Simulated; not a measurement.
# SbH₂+ (triplet): PBE, BLYP, r2SCAN, B97M-V, PBE0, B3LYP, wB97M-V, B2PLYP over vertical gaps between states, def2-QZVPP

Aim: run SbH₂+ (triplet) with these functionals over vertical gaps between states, and hold them against the top wave-function level at the same points.

Computed with an electronic-structure code, Gaussian basis. Level: def2-QZVPP, all electrons in the functionals, frozen cores in the correlation of double hybrids and RPA.

The runs, in order: PBE, BLYP, r2SCAN, B97M-V, PBE0, B3LYP, wB97M-V, B2PLYP, at charge 1, triplet; charge 1, singlet; charge 1, quintet.

6 further runs of the same task are left out: 6 set aside as unsound or not needed.

**1. The geometry**

The geometry is a PBE0/def2-TZVP stationary point (not a proven minimum). No spin-orbit coupling is included. Elements past krypton take def2 core potentials.

3 atoms, charge 1, spin multiplicity 3.

Atoms are counted from 1 here; the program's logs count them from 0.

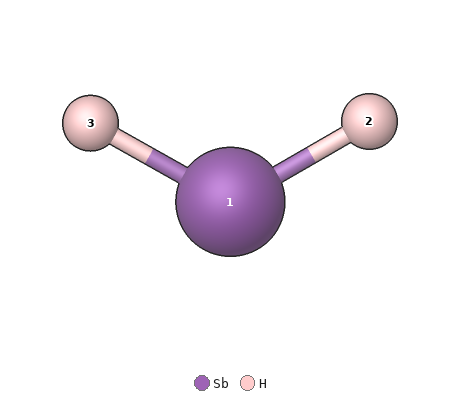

The geometry (antimony purple, hydrogen pink); atoms are numbered from 1 in the order of the file.

No dispersion term is added; B97M-V, wB97M-V hold VV10 nonlocal correlation. B3LYP takes the VWN-RPA correlation.

The geometry shown and the zero of energy belong to the point charge 1, triplet. The yardstick, RCCSD(T), and other wave-function levels (R restricted, U unrestricted, valence and pair active spaces) come from earlier runs.

**2. PBE, charge 1, triplet**

in.yaml reads:

```yaml
crystal:
  periodic: [false, false, false]
  atoms:
    - {symbol: Sb, position_ang: [0.000000, -0.013638, 0.000000]}
    - {symbol: H, position_ang: [0.000000, 0.823741, -1.468803]}
    - {symbol: H, position_ang: [0.000000, 0.823741, 1.468803]}
basis:
  gaussian: {orbitals: "def2-QZVPP.json"}
total_charge: 1
magnetization: {spin_polarized: true, initial_magnetization: 2}
hamiltonian: {xc: {name: PBE}}
output: {orbitals: {seedname: orbitals}}
```

Launch:

```
$ dft run in.yaml --threads 1 --pin off --events-out ev --progress --plain --max-ram 2393MiB
```

Log:

```text
Functional definition: PBE
  name "PBE"
  cite "Perdew, Burke & Ernzerhof, Phys. Rev. Lett. 77, 3865 (1996) doi:10.1103/PhysRevLett.77.3865"
  parent pbe
  parameter kappa = 0.804
  parameter beta = 0.06672455060314922
  exchange = pbe_x(kappa = kappa, mu = beta*pi^2/3)
  correlation = pbe_c(beta = beta)
549 factors; their error is unknown
mean field evaluation 1: about -6558.3919 eV, gradient 1.2e1 eV
mean field evaluation 2: about -6558.5405 eV, gradient 1.5e1 eV
mean field evaluation 4: about -6559.2189 eV, gradient 6.7e-1 eV
mean field evaluation 8: about -6559.2172 eV, gradient 6.2e-2 eV
mean field evaluation 16: about -6559.2173 eV, gradient 1.3e-5 eV
mean field -6559.21725558 eV, -241.0467881453 hartree, gradient 1.3e-5 eV, S^2 2.001688; 0 other end points of the search recorded, 0 dependent functions left out
reference -6559.21729789 eV, -241.0467897003 hartree; 13, 11 occupied and 129, 131 virtual orbitals, 549 factors
Total energy: -6559.21729789 eV, -241.0467897003 hartree
```

Wall time 5.5 s (1 thread of Intel Xeon Platinum 8259CL at 2.50GHz, shared host).

From the report: ⟨S²⟩ of the determinant 2.002 (pure triplet: 2.00).

**3. PBE, charge 1, singlet**

in.yaml: that of step 2 with these lines changed.

```diff
@@ -9,3 +9,3 @@
 total_charge: 1
-magnetization: {spin_polarized: true, initial_magnetization: 2}
+magnetization: {spin_polarized: true, initial_magnetization: 0}
 hamiltonian: {xc: {name: PBE}}
```

Same command.

Log:

```text
Functional definition: PBE
  name "PBE"
  cite "Perdew, Burke & Ernzerhof, Phys. Rev. Lett. 77, 3865 (1996) doi:10.1103/PhysRevLett.77.3865"
  parent pbe
  parameter kappa = 0.804
  parameter beta = 0.06672455060314922
  exchange = pbe_x(kappa = kappa, mu = beta*pi^2/3)
  correlation = pbe_c(beta = beta)
549 factors; their error is unknown
mean field evaluation 1: about -6558.9473 eV, gradient 1.1e1 eV
mean field evaluation 2: about -6559.5071 eV, gradient 7.3e0 eV
mean field evaluation 4: about -6559.8732 eV, gradient 6.6e-1 eV
mean field evaluation 8: about -6559.8711 eV, gradient 7.6e-3 eV
mean field evaluation 16: about -6559.8632 eV, gradient 5.8e-1 eV
mean field evaluation 32: about -6559.8737 eV, gradient 1.2e-2 eV
mean field -6559.87110592 eV, -241.0708167023 hartree, gradient 9.8e-6 eV, S^2 0.014066; 7 other end points of the search recorded, 0 dependent functions left out
reference -6559.87114358 eV, -241.0708180863 hartree; 12, 12 occupied and 130, 130 virtual orbitals, 549 factors
Total energy: -6559.87114358 eV, -241.0708180863 hartree
```

Wall time 22 s (1 thread of Intel Xeon Platinum 8259CL at 2.50GHz, shared host).

From the report: ⟨S²⟩ of the determinant 0.014 (pure singlet: 0.00).

From charge 1, triplet: -63.1 kJ/mol.

**4. PBE, charge 1, quintet**

in.yaml: that of step 3 with these lines changed.

```diff
@@ -9,3 +9,3 @@
 total_charge: 1
-magnetization: {spin_polarized: true, initial_magnetization: 0}
+magnetization: {spin_polarized: true, initial_magnetization: 4}
 hamiltonian: {xc: {name: PBE}}
```

The command is unchanged.

Log:

```text
Functional definition: PBE
  name "PBE"
  cite "Perdew, Burke & Ernzerhof, Phys. Rev. Lett. 77, 3865 (1996) doi:10.1103/PhysRevLett.77.3865"
  parent pbe
  parameter kappa = 0.804
  parameter beta = 0.06672455060314922
  exchange = pbe_x(kappa = kappa, mu = beta*pi^2/3)
  correlation = pbe_c(beta = beta)
549 factors; their error is unknown
mean field evaluation 1: about -6551.7614 eV, gradient 1.3e1 eV
mean field evaluation 2: about -6551.6181 eV, gradient 1.8e1 eV
mean field evaluation 4: about -6552.4731 eV, gradient 7.1e-1 eV
mean field evaluation 8: about -6552.4716 eV, gradient 7.0e-3 eV
mean field evaluation 16: about -6550.7214 eV, gradient 3.7e-1 eV
mean field -6552.47155777 eV, -240.7988883234 hartree, gradient 2.5e-5 eV, S^2 6.001870; 3 other end points of the search recorded, 0 dependent functions left out
reference -6552.47160493 eV, -240.7988900564 hartree; 14, 10 occupied and 128, 132 virtual orbitals, 549 factors
Total energy: -6552.47160493 eV, -240.7988900564 hartree
```

It took 7.5 s on 1 thread of Intel Xeon Platinum 8259CL at 2.50GHz, shared host.

From the report: ⟨S²⟩ of the determinant 6.002 (pure quintet: 6.00).

From charge 1, triplet: +650.9 kJ/mol.

**5. BLYP, charge 1, triplet**

in.yaml: that of step 4 with these lines changed.

```diff
@@ -9,4 +9,3 @@
 total_charge: 1
-magnetization: {spin_polarized: true, initial_magnetization: 4}
-hamiltonian: {xc: {name: PBE}}
-output: {orbitals: {seedname: orbitals}}
+magnetization: {spin_polarized: true, initial_magnetization: 2}
+hamiltonian: {xc: {name: BLYP}}
```

Launched as before.

Log:

```text
Functional definition: BLYP
  name "BLYP"
  cite "Becke, Phys. Rev. A 38, 3098 (1988) doi:10.1103/PhysRevA.38.3098"
  cite "Lee, Yang & Parr, Phys. Rev. B 37, 785 (1988) doi:10.1103/PhysRevB.37.785"
  parameter beta = 0.0042
  parameter a = 0.04918
  parameter b = 0.132
  parameter c = 0.2533
  parameter d = 0.349
  exchange = b88_x(beta = beta)
  correlation = lyp_c(a = a, b = b, c = c, d = d)
549 factors; their error is unknown
mean field evaluation 1: about -6557.1803 eV, gradient 1.3e1 eV
mean field evaluation 2: about -6557.3320 eV, gradient 1.5e1 eV
mean field evaluation 4: about -6558.0996 eV, gradient 6.8e-1 eV
mean field evaluation 8: about -6558.0979 eV, gradient 6.1e-2 eV
mean field evaluation 16: about -6558.0979 eV, gradient 9.6e-6 eV
mean field -6558.09791735 eV, -241.0056532240 hartree, gradient 9.6e-6 eV, S^2 2.001435; 0 other end points of the search recorded, 0 dependent functions left out
reference -6558.09818370 eV, -241.0056630123 hartree; 13, 11 occupied and 129, 131 virtual orbitals, 549 factors
Total energy: -6558.09818370 eV, -241.0056630123 hartree
```

It took 6.5 s on 1 thread of Intel Xeon Platinum 8259CL at 2.50GHz, shared host.

From the report: ⟨S²⟩ of the determinant 2.001 (pure triplet: 2.00).

**6. BLYP, charge 1, singlet**

in.yaml: that of step 5 with these lines changed.

```diff
@@ -9,3 +9,3 @@
 total_charge: 1
-magnetization: {spin_polarized: true, initial_magnetization: 2}
+magnetization: {spin_polarized: true, initial_magnetization: 0}
 hamiltonian: {xc: {name: BLYP}}
```

Same command.

Log:

```text
Functional definition: BLYP
  name "BLYP"
  cite "Becke, Phys. Rev. A 38, 3098 (1988) doi:10.1103/PhysRevA.38.3098"
  cite "Lee, Yang & Parr, Phys. Rev. B 37, 785 (1988) doi:10.1103/PhysRevB.37.785"
  parameter beta = 0.0042
  parameter a = 0.04918
  parameter b = 0.132
  parameter c = 0.2533
  parameter d = 0.349
  exchange = b88_x(beta = beta)
  correlation = lyp_c(a = a, b = b, c = c, d = d)
549 factors; their error is unknown
mean field evaluation 1: about -6557.8094 eV, gradient 1.2e1 eV
mean field evaluation 2: about -6558.4336 eV, gradient 8.0e0 eV
mean field evaluation 4: about -6558.9059 eV, gradient 6.7e-1 eV
mean field evaluation 8: about -6558.9038 eV, gradient 9.8e-3 eV
mean field evaluation 16: about -6558.9038 eV, gradient 2.3e-5 eV
mean field evaluation 32: about -6554.2533 eV, gradient 1.3e1 eV
mean field -6558.90382792 eV, -241.0352698914 hartree, gradient 5.5e-6 eV, S^2 0.000000; 4 other end points of the search recorded, 0 dependent functions left out
reference -6558.90409719 eV, -241.0352797870 hartree; 12, 12 occupied and 130, 130 virtual orbitals, 549 factors
Total energy: -6558.90409719 eV, -241.0352797870 hartree
```

Wall time 13 s (1 thread of Intel Xeon Platinum 8259CL at 2.50GHz, shared host).

From the report: ⟨S²⟩ of the determinant 0.000 (pure singlet: 0.00).

From charge 1, triplet: -77.8 kJ/mol.

**7. BLYP, charge 1, quintet**

in.yaml: that of step 6 with these lines changed.

```diff
@@ -9,3 +9,3 @@
 total_charge: 1
-magnetization: {spin_polarized: true, initial_magnetization: 0}
+magnetization: {spin_polarized: true, initial_magnetization: 4}
 hamiltonian: {xc: {name: BLYP}}
```

Launched as before.

Log:

```text
Functional definition: BLYP
  name "BLYP"
  cite "Becke, Phys. Rev. A 38, 3098 (1988) doi:10.1103/PhysRevA.38.3098"
  cite "Lee, Yang & Parr, Phys. Rev. B 37, 785 (1988) doi:10.1103/PhysRevB.37.785"
  parameter beta = 0.0042
  parameter a = 0.04918
  parameter b = 0.132
  parameter c = 0.2533
  parameter d = 0.349
  exchange = b88_x(beta = beta)
  correlation = lyp_c(a = a, b = b, c = c, d = d)
549 factors; their error is unknown
mean field evaluation 1: about -6550.4203 eV, gradient 1.3e1 eV
mean field evaluation 2: about -6550.2819 eV, gradient 1.8e1 eV
mean field evaluation 4: about -6551.1849 eV, gradient 7.3e-1 eV
mean field evaluation 8: about -6551.1834 eV, gradient 6.5e-3 eV
mean field evaluation 16: about -6549.4041 eV, gradient 3.7e-1 eV
mean field -6551.18337970 eV, -240.7515486524 hartree, gradient 2.1e-5 eV, S^2 6.001627; 3 other end points of the search recorded, 0 dependent functions left out
reference -6551.18365731 eV, -240.7515588543 hartree; 14, 10 occupied and 128, 132 virtual orbitals, 549 factors
Total energy: -6551.18365731 eV, -240.7515588543 hartree
```

It took 8.5 s on 1 thread of Intel Xeon Platinum 8259CL at 2.50GHz, shared host.

From the report: ⟨S²⟩ of the determinant 6.002 (pure quintet: 6.00).

From charge 1, triplet: +667.2 kJ/mol.

**8. r2SCAN, charge 1, triplet**

in.yaml: that of step 7 with these lines changed.

```diff
@@ -9,3 +9,3 @@
 total_charge: 1
-magnetization: {spin_polarized: true, initial_magnetization: 4}
-hamiltonian: {xc: {name: BLYP}}
+magnetization: {spin_polarized: true, initial_magnetization: 2}
+hamiltonian: {xc: {name: r2SCAN}}
```

Same command.

Log:

```text
Functional definition: r2SCAN
  name "r2SCAN"
  cite "Furness, Kaplan, Ning, Perdew & Sun, J. Phys. Chem. Lett. 11, 8208 (2020) doi:10.1021/acs.jpclett.0c02405"
  cite "Furness, Kaplan, Ning, Perdew & Sun, J. Phys. Chem. Lett. 11, 9248 (2020) doi:10.1021/acs.jpclett.0c03077"
  parent r2scan
  parameter k0 = 0.174
  parameter k1 = 0.065
  parameter a1 = 4.9479
  exchange = r2scan_x(k0 = k0, k1 = k1, a1 = a1)
  correlation = r2scan_c
549 factors; their error is unknown
mean field evaluation 1: about -6561.4214 eV, gradient 1.2e1 eV
mean field evaluation 2: about -6561.6520 eV, gradient 1.2e1 eV
mean field evaluation 4: about -6562.0563 eV, gradient 6.2e-1 eV
mean field evaluation 8: about -6562.0563 eV, gradient 6.2e-2 eV
mean field evaluation 16: about -6562.0563 eV, gradient 1.7e-5 eV
mean field -6562.05633731 eV, -241.1511224745 hartree, gradient 1.7e-5 eV, S^2 2.004267; 0 other end points of the search recorded, 0 dependent functions left out
reference -6562.05635171 eV, -241.1511230038 hartree; 13, 11 occupied and 129, 131 virtual orbitals, 549 factors
Total energy: -6562.05635171 eV, -241.1511230038 hartree
```

Run time: 8.5 s. Hardware: 1 thread of Intel Xeon Platinum 8259CL at 2.50GHz, shared host.

From the report: ⟨S²⟩ of the determinant 2.004 (pure triplet: 2.00).

**9. r2SCAN, charge 1, singlet**

in.yaml: that of step 8 with these lines changed.

```diff
@@ -9,3 +9,3 @@
 total_charge: 1
-magnetization: {spin_polarized: true, initial_magnetization: 2}
+magnetization: {spin_polarized: true, initial_magnetization: 0}
 hamiltonian: {xc: {name: r2SCAN}}
```

Same command.

Log:

```text
Functional definition: r2SCAN
  name "r2SCAN"
  cite "Furness, Kaplan, Ning, Perdew & Sun, J. Phys. Chem. Lett. 11, 8208 (2020) doi:10.1021/acs.jpclett.0c02405"
  cite "Furness, Kaplan, Ning, Perdew & Sun, J. Phys. Chem. Lett. 11, 9248 (2020) doi:10.1021/acs.jpclett.0c03077"
  parent r2scan
  parameter k0 = 0.174
  parameter k1 = 0.065
  parameter a1 = 4.9479
  exchange = r2scan_x(k0 = k0, k1 = k1, a1 = a1)
  correlation = r2scan_c
549 factors; their error is unknown
mean field evaluation 1: about -6561.9074 eV, gradient 1.0e1 eV
mean field evaluation 2: about -6562.3318 eV, gradient 5.9e0 eV
mean field evaluation 4: about -6562.4756 eV, gradient 4.8e-1 eV
mean field evaluation 8: about -6562.4745 eV, gradient 4.2e-3 eV
mean field evaluation 16: about -6562.5029 eV, gradient 7.3e-1 eV
mean field evaluation 32: about -6562.4745 eV, gradient 1.2e-5 eV
mean field -6562.51811142 eV, -241.1680923602 hartree, gradient 2.4e-5 eV, S^2 0.341466; 8 other end points of the search recorded, 0 dependent functions left out
reference -6562.51812513 eV, -241.1680928639 hartree; 12, 12 occupied and 130, 130 virtual orbitals, 549 factors
Total energy: -6562.51812513 eV, -241.1680928639 hartree
```

Run time: 27 s. Hardware: 1 thread of Intel Xeon Platinum 8259CL at 2.50GHz, shared host; peak memory 0.26 GiB.

From the report: ⟨S²⟩ of the determinant 0.341 (pure singlet: 0.00).

From charge 1, triplet: -44.6 kJ/mol.

**10. r2SCAN, charge 1, quintet**

in.yaml: that of step 9 with these lines changed.

```diff
@@ -9,3 +9,3 @@
 total_charge: 1
-magnetization: {spin_polarized: true, initial_magnetization: 0}
+magnetization: {spin_polarized: true, initial_magnetization: 4}
 hamiltonian: {xc: {name: r2SCAN}}
```

Launched as before.

Log:

```text
Functional definition: r2SCAN
  name "r2SCAN"
  cite "Furness, Kaplan, Ning, Perdew & Sun, J. Phys. Chem. Lett. 11, 8208 (2020) doi:10.1021/acs.jpclett.0c02405"
  cite "Furness, Kaplan, Ning, Perdew & Sun, J. Phys. Chem. Lett. 11, 9248 (2020) doi:10.1021/acs.jpclett.0c03077"
  parent r2scan
  parameter k0 = 0.174
  parameter k1 = 0.065
  parameter a1 = 4.9479
  exchange = r2scan_x(k0 = k0, k1 = k1, a1 = a1)
  correlation = r2scan_c
549 factors; their error is unknown
mean field evaluation 1: about -6554.6716 eV, gradient 1.3e1 eV
mean field evaluation 2: about -6554.7307 eV, gradient 1.5e1 eV
mean field evaluation 4: about -6555.2926 eV, gradient 7.3e-1 eV
mean field evaluation 8: about -6555.2935 eV, gradient 6.3e-3 eV
mean field -6555.29350372 eV, -240.9025929241 hartree, gradient 3.5e-5 eV, S^2 6.003489; 0 other end points of the search recorded, 0 dependent functions left out
reference -6555.29352105 eV, -240.9025935609 hartree; 14, 10 occupied and 128, 132 virtual orbitals, 549 factors
Total energy: -6555.29352105 eV, -240.9025935609 hartree
```

It took 8.5 s on 1 thread of Intel Xeon Platinum 8259CL at 2.50GHz, shared host.

From the report: ⟨S²⟩ of the determinant 6.003 (pure quintet: 6.00).

From charge 1, triplet: +652.5 kJ/mol.

**11. B97M-V, charge 1, triplet**

in.yaml: that of step 10 with these lines changed.

```diff
@@ -9,3 +9,3 @@
 total_charge: 1
-magnetization: {spin_polarized: true, initial_magnetization: 4}
-hamiltonian: {xc: {name: r2SCAN}}
+magnetization: {spin_polarized: true, initial_magnetization: 2}
+hamiltonian: {xc: {name: B97M-V}}
```

The command is unchanged.

Log (excerpt; [...] marks lines left out):

```text
Functional definition: B97M-V
  name "B97M-V"
  cite "Mardirossian & Head-Gordon, J. Chem. Phys. 142, 074111 (2015) doi:10.1063/1.4907719"
  cite "Becke, J. Chem. Phys. 107, 8554 (1997) doi:10.1063/1.475007"
  cite "Vydrov & Van Voorhis, J. Chem. Phys. 133, 244103 (2010) doi:10.1063/1.3521275"
  # Of w^i u^j: cxij and so on, Table III.
[...]
  gx(w, u) = cx00 + cx01*u + cx02*u^2 + (cx10 + cx11*u)*w
  gss(w, u) = css00 + css02*u^2 + css10*w + (css32*w^3 + css42*w^4)*u^2
  gos(w, u) = cos00 + cos01*u + cos03*u^3 + cos10*w + cos32*w^3*u^2
[...]
      + integral(e_c_pw_mod_opposite_spin*gos(b97_w_opposite, b97_u_opposite)) + vv10(b, c)
549 factors; their error is unknown
[...]
mean field -6559.41231021 eV, -241.0539562710 hartree, gradient 2.4e-5 eV, S^2 2.001968; 0 other end points of the search recorded, 0 dependent functions left out
reference -6559.41237160 eV, -241.0539585269 hartree; 13, 11 occupied and 129, 131 virtual orbitals, 549 factors
Total energy: -6559.41237160 eV, -241.0539585269 hartree
```

It took 15 s on 1 thread of Intel Xeon Platinum 8259CL at 2.50GHz, shared host; peak memory 0.28 GiB.

From the report: ⟨S²⟩ of the determinant 2.002 (pure triplet: 2.00).

**12. B97M-V, charge 1, singlet**

in.yaml: that of step 11 with these lines changed.

```diff
@@ -9,3 +9,3 @@
 total_charge: 1
-magnetization: {spin_polarized: true, initial_magnetization: 2}
+magnetization: {spin_polarized: true, initial_magnetization: 0}
 hamiltonian: {xc: {name: B97M-V}}
```

Launched as before.

Log (excerpt; [...] marks lines left out):

```text
Functional definition: B97M-V
  name "B97M-V"
  cite "Mardirossian & Head-Gordon, J. Chem. Phys. 142, 074111 (2015) doi:10.1063/1.4907719"
  cite "Becke, J. Chem. Phys. 107, 8554 (1997) doi:10.1063/1.475007"
  cite "Vydrov & Van Voorhis, J. Chem. Phys. 133, 244103 (2010) doi:10.1063/1.3521275"
  # Of w^i u^j: cxij and so on, Table III.
[...]
  gx(w, u) = cx00 + cx01*u + cx02*u^2 + (cx10 + cx11*u)*w
  gss(w, u) = css00 + css02*u^2 + css10*w + (css32*w^3 + css42*w^4)*u^2
  gos(w, u) = cos00 + cos01*u + cos03*u^3 + cos10*w + cos32*w^3*u^2
[...]
      + integral(e_c_pw_mod_opposite_spin*gos(b97_w_opposite, b97_u_opposite)) + vv10(b, c)
549 factors; their error is unknown
[...]
mean field -6560.16396534 eV, -241.0815790875 hartree, gradient 2.4e-6 eV, S^2 0.011816; 7 other end points of the search recorded, 0 dependent functions left out
reference -6560.16401885 eV, -241.0815810539 hartree; 12, 12 occupied and 130, 130 virtual orbitals, 549 factors
Total energy: -6560.16401885 eV, -241.0815810539 hartree
```

It took 69 s on 1 thread of Intel Xeon Platinum 8259CL at 2.50GHz, shared host; peak memory 0.33 GiB.

From the report: ⟨S²⟩ of the determinant 0.012 (pure singlet: 0.00).

From charge 1, triplet: -72.5 kJ/mol.

**13. B97M-V, charge 1, quintet**

in.yaml: that of step 12 with these lines changed.

```diff
@@ -9,3 +9,3 @@
 total_charge: 1
-magnetization: {spin_polarized: true, initial_magnetization: 0}
+magnetization: {spin_polarized: true, initial_magnetization: 4}
 hamiltonian: {xc: {name: B97M-V}}
```

The command is unchanged.

Log (excerpt; [...] marks lines left out):

```text
Functional definition: B97M-V
  name "B97M-V"
  cite "Mardirossian & Head-Gordon, J. Chem. Phys. 142, 074111 (2015) doi:10.1063/1.4907719"
  cite "Becke, J. Chem. Phys. 107, 8554 (1997) doi:10.1063/1.475007"
  cite "Vydrov & Van Voorhis, J. Chem. Phys. 133, 244103 (2010) doi:10.1063/1.3521275"
  # Of w^i u^j: cxij and so on, Table III.
[...]
  gx(w, u) = cx00 + cx01*u + cx02*u^2 + (cx10 + cx11*u)*w
  gss(w, u) = css00 + css02*u^2 + css10*w + (css32*w^3 + css42*w^4)*u^2
  gos(w, u) = cos00 + cos01*u + cos03*u^3 + cos10*w + cos32*w^3*u^2
[...]
      + integral(e_c_pw_mod_opposite_spin*gos(b97_w_opposite, b97_u_opposite)) + vv10(b, c)
549 factors; their error is unknown
[...]
mean field -6552.29727313 eV, -240.7924834809 hartree, gradient 7.1e-5 eV, S^2 6.002459; 0 other end points of the search recorded, 0 dependent functions left out
reference -6552.29734004 eV, -240.7924859397 hartree; 14, 10 occupied and 128, 132 virtual orbitals, 549 factors
Total energy: -6552.29734004 eV, -240.7924859397 hartree
```

Wall time 12 s (1 thread of Intel Xeon Platinum 8259CL at 2.50GHz, shared host); peak memory 0.28 GiB.

From the report: ⟨S²⟩ of the determinant 6.002 (pure quintet: 6.00).

From charge 1, triplet: +686.5 kJ/mol.

**14. PBE0, charge 1, triplet**

in.yaml: that of step 13 with these lines changed.

```diff
@@ -9,3 +9,4 @@
 total_charge: 1
-magnetization: {spin_polarized: true, initial_magnetization: 4}
-hamiltonian: {xc: {name: B97M-V}}
+magnetization: {spin_polarized: true, initial_magnetization: 2}
+hamiltonian: {xc: {name: PBE0}}
+output: {orbitals: {seedname: orbitals}}
```

The command is unchanged.

Log:

```text
Functional definition: PBE0
  name "PBE0"
  cite "Adamo & Barone, J. Chem. Phys. 110, 6158 (1999) doi:10.1063/1.478522"
  cite "Perdew, Burke & Ernzerhof, Phys. Rev. Lett. 77, 3865 (1996) doi:10.1103/PhysRevLett.77.3865"
  parent pbe
  parameter a = 0.25
  parameter kappa = 0.804
  parameter beta = 0.06672455060314922
  exchange = (1 - a)*pbe_x(kappa = kappa, mu = beta*pi^2/3) + a*exact_x
  correlation = pbe_c(beta = beta)
578 factors; their error is unknown
mean field evaluation 1: about -6559.1231 eV, gradient 1.0e1 eV
mean field evaluation 2: about -6559.3476 eV, gradient 9.5e0 eV
mean field evaluation 4: about -6559.5648 eV, gradient 3.9e-1 eV
mean field evaluation 8: about -6559.6107 eV, gradient 9.7e-2 eV
mean field evaluation 16: about -6559.6107 eV, gradient 3.9e-5 eV
mean field -6559.61069293 eV, -241.0612467012 hartree, gradient 3.9e-5 eV, S^2 2.002653; 0 other end points of the search recorded, 0 dependent functions left out
reference -6559.61072390 eV, -241.0612478393 hartree; 13, 11 occupied and 129, 131 virtual orbitals, 578 factors
Total energy: -6559.61072390 eV, -241.0612478393 hartree
```

Wall time 6.5 s (1 thread of Intel Xeon Platinum 8259CL at 2.50GHz, shared host).

From the report: ⟨S²⟩ of the determinant 2.003 (pure triplet: 2.00).

(Part 1 of 2 ends here.)
